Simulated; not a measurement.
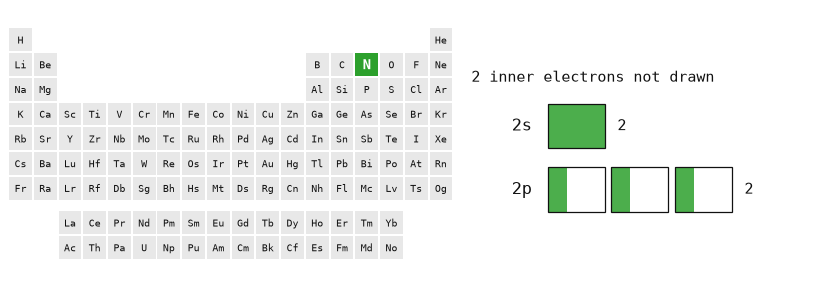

Left, the place of nitrogen in the periodic table; right, the outer shells as the input fills them: a box for each of the 2l + 1 orbitals, shaded by the share of the shell that is filled, with the electron count at the right.

Atomic calculation for N⁺

System: the nitrogen ion N⁺ in the configuration [He] 2s2 2p2 (2p1/2: 2).
Method: Dirac Kohn-Sham, PBE, spin-unpolarised, spherical densities, finite nucleus (the in-house radial solver).

### The input
```
Z 7
configuration [He] 2s2 2p2
relativity Dirac
functional pbe,pbe
spin unpolarised
j_filling energy
nucleus finite rms 2.5582 fm
c 137.035999084
```

Energies in input and log are in hartree, lengths in bohr (the nuclear radius in fm).

Hardware: 1 CPU thread, shared host.

### Output
```
1s1/2   1   2.0000         -14.76020073
2s1/2   1   2.0000          -1.19268758
2p1/2   1   2.0000          -0.76058513
2p3/2   1   0.0000          -0.75970332
Etot -53.9547409359564
Ekin 53.87759409032462
Encl -123.91019843561912
Eh 22.26467802180473
Exc -6.1868146124666294
err 1.2929962248685395e-09
it 13
```

### Orbitals

```
orbital  occupation  energy (eV)  ⟨r⟩ (bohr)  outer maximum (bohr)
     1s           2     −401.646      0.2296                 0.148
     2s           2      −32.455       1.245                 0.988
  2p1/2           2      −20.697       1.275                 0.918
  2p3/2           0      −20.673       1.277                 0.919
```

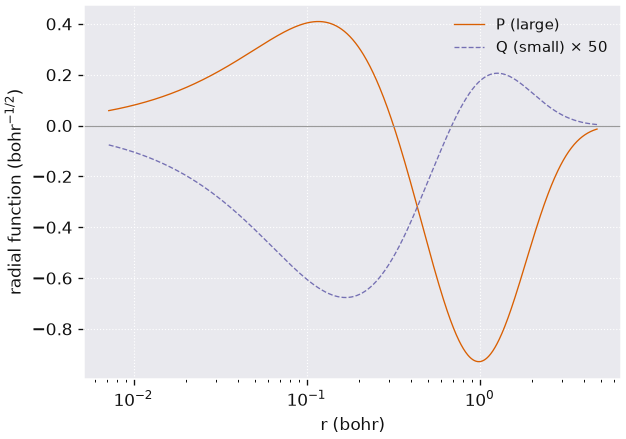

The large and small radial components of one occupied spinor. It is 2s1/2. The spinor has κ = −1: the large component has l = 0 and 1 radial node (r = 0.318 bohr), the small one has l = 1. The small component carries 0.0071 % of the norm; ⟨r⟩ = 1.24 bohr and the eigenvalue is −32.5 eV. The nodes of P give n − l − 1 and its extent picks the shell; Q has as many nodes as P for κ < 0 and one more for κ > 0.

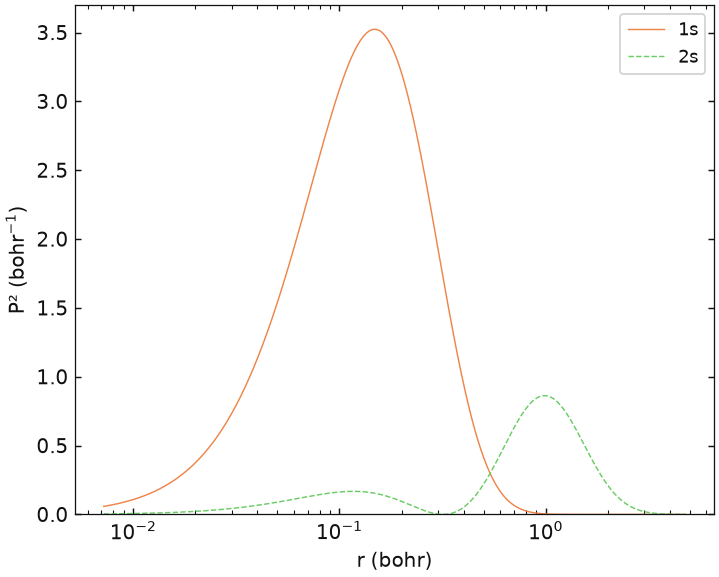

The radial probability densities P² (large components) of 2s and 1s. 1s: outer maximum at 0.148 bohr, ⟨r⟩ = 0.230 bohr, 0 nodes, eigenvalue −401.6 eV; 2s: outer maximum at 0.988 bohr, ⟨r⟩ = 1.24 bohr, 1 node, eigenvalue −32.5 eV.

### Summary

- outcome: converged
- total energy: −53.954741 hartree
- kinetic energy: 53.877594 hartree
- electron–nucleus energy: −123.910198 hartree
- Hartree energy: 22.264678 hartree
- exchange–correlation energy: −6.186815 hartree
- radius at density 0.001 e/bohr³: 3.02 bohr
- SCF iterations: 13

Time and hardware: the run behind this took 0.04 s of wall time on one thread (processor not recorded).
